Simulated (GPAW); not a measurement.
# Dielectric function and optical constants of AlN

Wanted: where AlN starts to absorb, how strongly, and its refractive index. The cell comes from an older database entry, whose edges can differ from later determinations, mostly by under a per cent.

Method: DFT, PBE, plane-wave PAW (GPAW data sets), scalar-relativistic, RPA, optical limit, in GPAW 26.7.0.

The database entry behind the starting cell differs from later determinations by our own check (inner coordinate u about 0.002 short), so it need not match the best structure at ambient conditions.

## Step 1: The structure

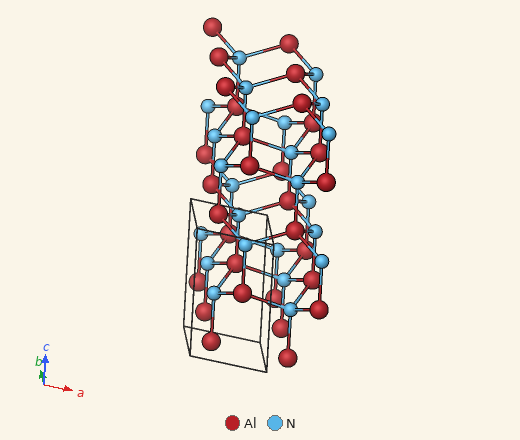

The cell as given, slightly off an axis (aluminium red, nitrogen blue). 2×3×2 cells are drawn. Some periodic images of atoms are drawn too.

Coordinates:

```xyz
4
Lattice="3.1130 0.0000 0.0000 -1.5565 2.6959 0.0000 0.0000 0.0000 4.9810" Properties=species:S:1:pos:R:3 pbc="T T T"
Al    1.5565    0.8986    2.4905
Al    0.0000    1.7973    0.0000
N     1.5565    0.8986    4.3833
N     0.0000    1.7973    1.8928
```

## Step 2: Dielectric function, RPA

Local fields let the induced charge screen the field inside the cell, which as a rule lowers ε, most along directions where the density is uneven.

df.py reads:

```python
from gpaw.response.df import DielectricFunction

df = DielectricFunction('full.gpw', frequencies={'type': 'nonlinear', 'domega0': 0.03, 'omega2': 8},
                        ecut=50,
                        eta=0.15,
                        nbands=30,
                        txt='df.txt')
for direction in ['x', 'z']:
    df.get_dielectric_function(xc='RPA', direction=direction, filename=f'df_{direction}.csv')
```

Started as:

```sh
$ OMP_NUM_THREADS=1 python df.py
```

Numbers of over 12 decimals in the logs are rounded to 6 here.

Output:

```text
Using integrator: PointIntegrator
NonLinearFrequencyDescriptor(from 0.000 to 47.611 eV, 459 points)
Nonperiodic BCs:  [False False False]
Using integrator: PointIntegrator
NonLinearFrequencyDescriptor(from 0.000 to 47.611 eV, 459 points)
Nonperiodic BCs:  [False False False]

Calculating chi0 body with:
    Ground state adapter containing:
    Number of spins: 1
    Number of kpoints: 864
    Number of irreducible kpoints: 100
    Number of completely occupied states: 8
    Number of partially occupied states: 8

    Linear response parametrization:
    q_c: [0.0, 0.0, 0.0]
    Number of frequency points: 459
    Planewave cutoff: 50.0
    Number of bands: 30
    Number of planewaves: 35
    Broadening (eta): 0.15

Integrating chi0 body.

Symmetries of q_c:
    Direct symmetries (Uq -> q): 6
    Indirect symmetries (TUq -> q): 6
In total 12 allowed symmetries.

100 groups of equivalent kpoints. 88.425926% reduction.

Integral kind: spectral function

Calculating chi0 optical extensions with:
    Ground state adapter containing:
    Number of spins: 1
    Number of kpoints: 864
    Number of irreducible kpoints: 100
    Number of completely occupied states: 8
    Number of partially occupied states: 8

    Linear response parametrization:
    Number of frequency points: 459
    Planewave cutoff: 50.0
    Number of bands: 30
    Number of planewaves: 35
    Broadening (eta): 0.15
Integrating chi0 head and wings.

Symmetries of q_c:
    Direct symmetries (Uq -> q): 6
    Indirect symmetries (TUq -> q): 6
In total 12 allowed symmetries.

100 groups of equivalent kpoints. 88.425926% reduction.

Integral kind: spectral function wings
```

Wall time 8 s (1 thread of Intel Xeon Platinum 8559C (Emerald Rapids), shared host); peak memory 0.23 GiB.

Read-outs, printed or worked out from the files:

- electronic dielectric constant ε∞, mean over x, y and z (by symmetry where fewer were run): 4.350
- main peak of Im epsilon, first axis: 7.932 eV

Some rows of df_x.csv (energy; Re and Im without local fields; Re and Im with them):

```text
0.000000, 4.572970, -0.000000, 4.282163, -0.000000
0.429336, 4.582186, 0.006473, 4.290657, 0.005967
0.878195, 4.611964, 0.013542, 4.318113, 0.012492
1.347938, 4.666729, 0.021662, 4.368664, 0.020010
1.840057, 4.753351, 0.031559, 4.448766, 0.029221
2.356191, 4.882960, 0.044544, 4.568983, 0.041402
2.898142, 5.075088, 0.063398, 4.748092, 0.059314
3.467895, 5.369640, 0.096120, 5.025204, 0.091083
4.067647, 5.882920, 0.202833, 5.517944, 0.199739
4.699832, 6.628482, 0.728630, 6.230087, 0.748585
5.367152, 6.748652, 1.186559, 6.198683, 1.229011
6.072622, 8.158480, 2.853142, 7.398546, 2.811452
6.819608, 7.562014, 6.177226, 6.580828, 5.675220
7.611886, 5.350758, 8.541798, 4.938212, 7.539986
8.453705, 2.356414, 7.290278, 2.143086, 6.379333
9.349861, 1.471034, 4.400860, 0.945092, 3.951182
10.305790, 1.710035, 4.718586, 1.117933, 3.601216
11.327680, 0.833785, 4.695593, 1.159478, 3.358407
12.422601, -0.760095, 5.377888, 0.771376, 4.347424
13.598673, -1.768201, 3.404973, -0.566037, 3.503221
```

The Im ε has structure finer than the step of the table below, so its rows give means over 0.5 eV, whole bins alone (the curve runs from 0 to 14.0 eV). Peaks (eV: height): E ∥ x 7.91: 8.06, 8.58: 6.72, 12.59: 4.51; E ∥ z 6.93: 8.96, 9.42: 5.74, 12.26: 4.77.

Values under the direct gap are tails of Lorentzian lines. Im ε against photon energy; means over each step:

| photon energy (eV) | E ∥ x | E ∥ z |
| --- | --- | --- |
| 0.5 | 0.00698 | 0.00810 |
| 1.0 | 0.0144 | 0.0168 |
| 1.5 | 0.0227 | 0.0266 |
| 2.0 | 0.0328 | 0.0386 |
| 2.5 | 0.0457 | 0.0546 |
| 3.0 | 0.0641 | 0.0783 |
| 3.5 | 0.0952 | 0.123 |
| 4.0 | 0.193 | 0.311 |
| 4.5 | 0.496 | 0.798 |
| 5.0 | 1.08 | 0.937 |
| 5.5 | 1.32 | 1.83 |
| 6.0 | 2.55 | 3.90 |
| 6.5 | 4.27 | 6.93 |
| 7.0 | 5.95 | 8.54 |
| 7.5 | 6.92 | 6.87 |
| 8.0 | 7.31 | 5.16 |
| 8.5 | 6.18 | 3.64 |
| 9.0 | 4.72 | 3.56 |
| 9.5 | 3.89 | 5.21 |
| 10.0 | 3.68 | 4.58 |
| 10.5 | 3.62 | 4.02 |
| 11.0 | 3.89 | 3.22 |
| 11.5 | 3.62 | 3.61 |
| 12.0 | 3.90 | 4.55 |
| 12.5 | 4.31 | 4.40 |
| 13.0 | 4.08 | 3.93 |
| 13.5 | 3.62 | 3.36 |

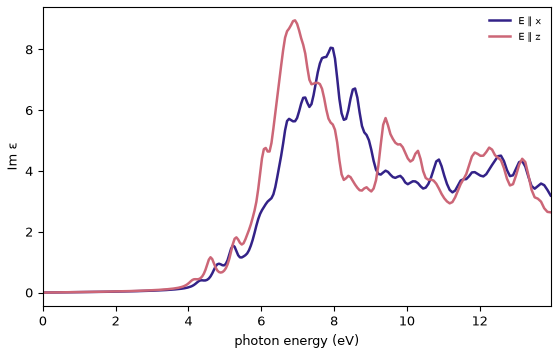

Im ε against photon energy.

Table of Re ε by photon energy:

| photon energy (eV) | E ∥ x | E ∥ z |
| --- | --- | --- |
| 0 | 4.28 | 4.49 |
| 1 | 4.33 | 4.54 |
| 2 | 4.48 | 4.72 |
| 3 | 4.79 | 5.09 |
| 4 | 5.44 | 5.92 |
| 5 | 6.32 | 6.97 |
| 6 | 7.44 | 8.93 |
| 7 | 6.39 | 3.79 |
| 8 | 1.97 | 0.549 |
| 9 | 0.177 | 2.37 |
| 10 | 1.06 | 0.804 |
| 11 | 0.585 | 0.573 |
| 12 | 0.846 | 0.794 |
| 13 | 0.172 | 0.00439 |

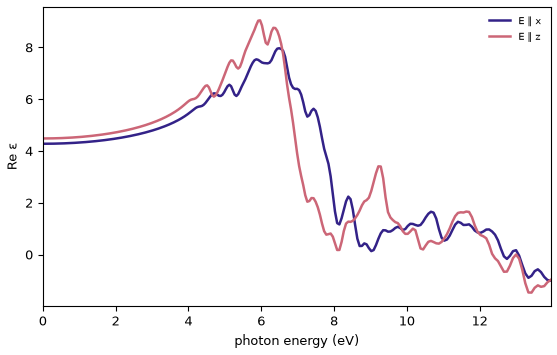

Re ε against photon energy.

The Im ε, E ∥ x has structure finer than the step of the table below, so its rows give means over 0.5 eV, whole bins alone (the curve runs from 0 to 14.0 eV). Peaks (eV: height): without local fields 7.91: 8.94, 8.52: 7.55, 10.81: 6.37; with local fields 7.91: 8.06, 8.58: 6.72, 12.59: 4.51.

Values under the direct gap are tails of Lorentzian lines. Im ε, E ∥ x against photon energy; means over each step:

| photon energy (eV) | without local fields | with local fields |
| --- | --- | --- |
| 0.5 | 0.00757 | 0.00698 |
| 1.0 | 0.0156 | 0.0144 |
| 1.5 | 0.0246 | 0.0227 |
| 2.0 | 0.0353 | 0.0328 |
| 2.5 | 0.0491 | 0.0457 |
| 3.0 | 0.0684 | 0.0641 |
| 3.5 | 0.100 | 0.0952 |
| 4.0 | 0.196 | 0.193 |
| 4.5 | 0.487 | 0.496 |
| 5.0 | 1.05 | 1.08 |
| 5.5 | 1.29 | 1.32 |
| 6.0 | 2.57 | 2.55 |
| 6.5 | 4.51 | 4.27 |
| 7.0 | 6.59 | 5.95 |
| 7.5 | 7.82 | 6.92 |
| 8.0 | 8.04 | 7.31 |
| 8.5 | 6.91 | 6.18 |
| 9.0 | 5.11 | 4.72 |
| 9.5 | 4.45 | 3.89 |
| 10.0 | 4.60 | 3.68 |
| 10.5 | 5.13 | 3.62 |
| 11.0 | 5.41 | 3.89 |
| 11.5 | 5.02 | 3.62 |
| 12.0 | 5.15 | 3.90 |
| 12.5 | 5.11 | 4.31 |
| 13.0 | 4.37 | 4.08 |
| 13.5 | 3.43 | 3.62 |

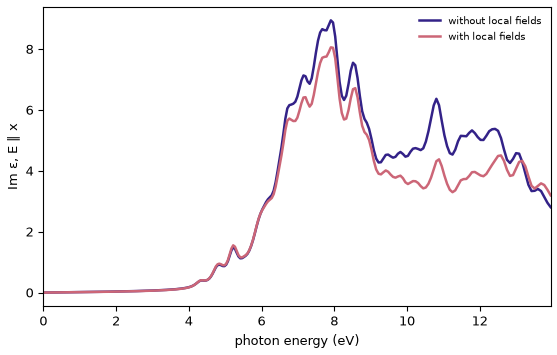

Im ε, E ∥ x against photon energy.

The refractive index n and extinction k by photon energy:

| photon energy (eV) | n, E ∥ x | k, E ∥ x | n, E ∥ z | k, E ∥ z |
| --- | --- | --- | --- | --- |
| 0 | 2.07 | 0 | 2.12 | 0 |
| 1 | 2.08 | 0.00345 | 2.13 | 0.00392 |
| 2 | 2.12 | 0.00771 | 2.17 | 0.00885 |
| 3 | 2.19 | 0.0145 | 2.26 | 0.0172 |
| 4 | 2.33 | 0.0371 | 2.43 | 0.0621 |
| 5 | 2.52 | 0.182 | 2.64 | 0.142 |
| 6 | 2.77 | 0.481 | 3.07 | 0.688 |
| 7 | 2.74 | 1.06 | 2.58 | 1.70 |
| 8 | 2.24 | 1.75 | 1.73 | 1.57 |
| 9 | 1.58 | 1.52 | 1.80 | 0.931 |
| 10 | 1.55 | 1.16 | 1.64 | 1.37 |
| 11 | 1.52 | 1.31 | 1.38 | 1.15 |
| 12 | 1.55 | 1.25 | 1.64 | 1.38 |
| 13 | 1.46 | 1.40 | 1.39 | 1.39 |

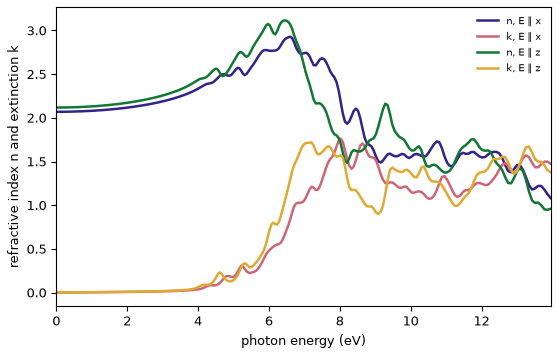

Refractive index n and extinction k, plotted against photon energy.

The loss function −Im 1/ε at q → 0 has structure finer than the step of the table below, so its rows give means over 1 eV, whole bins alone (the curve runs from 0 to 14.0 eV). Peaks (eV: height): E ∥ x 10.4: 0.258, 11.2: 0.283; E ∥ z 8.3: 0.254, 11.1: 0.312, 12.9: 0.280.

Values under the direct gap are tails of Lorentzian lines. The loss function −Im 1/ε at q → 0 by energy loss; means over each step:

| energy loss (eV) | E ∥ x | E ∥ z |
| --- | --- | --- |
| 1 | 7.7e-4 | 8.1e-4 |
| 2 | 0.00164 | 0.00174 |
| 3 | 0.00282 | 0.00306 |
| 4 | 0.00714 | 0.00907 |
| 5 | 0.0248 | 0.0232 |
| 6 | 0.0391 | 0.0418 |
| 7 | 0.0773 | 0.0979 |
| 8 | 0.124 | 0.194 |
| 9 | 0.205 | 0.192 |
| 10 | 0.250 | 0.208 |
| 11 | 0.245 | 0.277 |
| 12 | 0.238 | 0.214 |
| 13 | 0.244 | 0.245 |

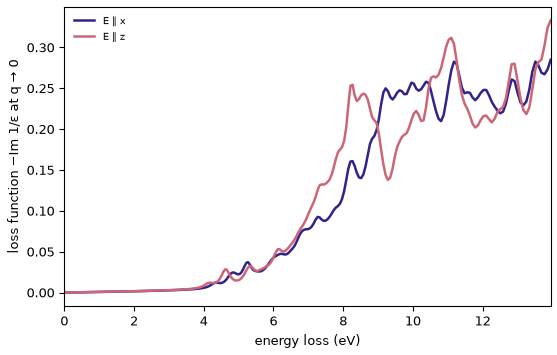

Loss function −Im 1/ε at q → 0, plotted against energy loss.

Optical constants at common wavelengths, from n + ik = √ε:

| wavelength (nm) | n x | k x | R (%) x | 1/α x | n z | k z | R (%) z | 1/α z |
| --- | --- | --- | --- | --- | --- | --- | --- | --- |
| 1550 | 2.08 | 0.003 | 12.2 | 45 µm | 2.13 | 0.003 | 13.0 | 40 µm |
| 633 | 2.11 | 0.008 | 12.8 | 6.7 µm | 2.17 | 0.009 | 13.6 | 5.9 µm |
| 532 | 2.14 | 0.010 | 13.1 | 4.4 µm | 2.19 | 0.011 | 14.0 | 3.8 µm |
| 365 | 2.23 | 0.019 | 14.5 | 1.5 µm | 2.31 | 0.023 | 15.6 | 1.2 µm |
| 308 | 2.34 | 0.039 | 16.1 | 631 nm | 2.44 | 0.067 | 17.6 | 364 nm |
| 248 | 2.52 | 0.182 | 18.9 | 109 nm | 2.64 | 0.142 | 20.5 | 139 nm |
| 193 | 2.89 | 0.641 | 25.6 | 24 nm | 3.11 | 1.008 | 30.6 | 15 nm |

Below the direct gap, k and the depth come from the tails of the Lorentzian lines, not from transitions.

Rows near the edge hang on the gap, which this functional as a rule makes too small, and phonon-assisted absorption is left out.

At 1064 nm the birefringence n(z) − n(x) is +0.051: the crystal is uniaxial positive at this level.

## Step 3: Results

| Property | Result |
| --- | --- |
| electronic dielectric constant ε∞, mean over x, y and z (by symmetry where fewer were run) (RPA) | 4.35 |
| main peak of Im epsilon, first axis | 7.93 eV |

At this level (PBE, RPA) AlN has a mean ε∞ = 4.35 and n = 2.08 at 1550 nm (E ∥ x), and Im ε peaks at 7.9 eV (E ∥ x). Local fields change the static value along x from 4.57 to 4.28 (-6 %). Distinct maxima of Im ε, read by a parabola through the highest points, lie at 7.93 eV (8.1), 8.55 eV (6.7), 10.86 eV (4.4) and 12.55 eV (4.5) for E ∥ x. The static values by axis are 4.28 (x), 4.49 (z). At 1064 nm the birefringence n(z) − n(x) is +0.051: the crystal is uniaxial positive at this level. Excitons and phonon-assisted transitions are missing; PBE gaps are as a rule too small, which pulls the onset down and ε∞ up. The sum runs over mesh points, so small or evenly spaced maxima can still be ripples of the mesh.

[Machine, clock and banner lines and Python warnings are left out of the logs.]

[Logs are printed without paths, hosts, clocks, repeated set-up lines and the standing remarks that a program may print on its own settings, such as how far it seeks lower states.]

[Hosts, paths, dates, database ids (printed as entryN), source tags and the programs' standing remarks are cut or masked in the printed files.]
